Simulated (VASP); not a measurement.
# Infrared spectrum of RbH from first principles

RbH, cubic, space group Fm3̄m (No. 225), with a = 5.786 Å. The modes were computed with LDA in VASP (12 × 12 × 12 k-points), at the computed lattice constants. Each line is drawn with a width of 10 cm⁻¹, chosen for the plot; the lines are those of transverse modes, and the longitudinal ones of polar modes lie higher.

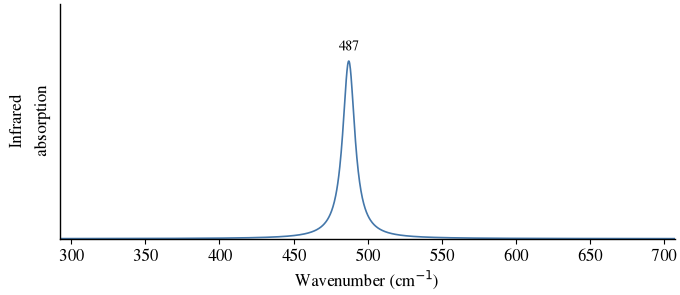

With two atoms in the primitive cell there are 3 optical modes. The two transverse ones lie at 487.3 cm⁻¹; the longitudinal one is lifted by its electric field.

The run (VASP, DFPT phonons and dielectric response, LDA, RbH, 2 atoms, k-mesh 12×12×12, cutoff 500 eV) took 98 s on 4 MPI ranks of Intel Xeon 6975P-C (Granite Rapids), shared host.
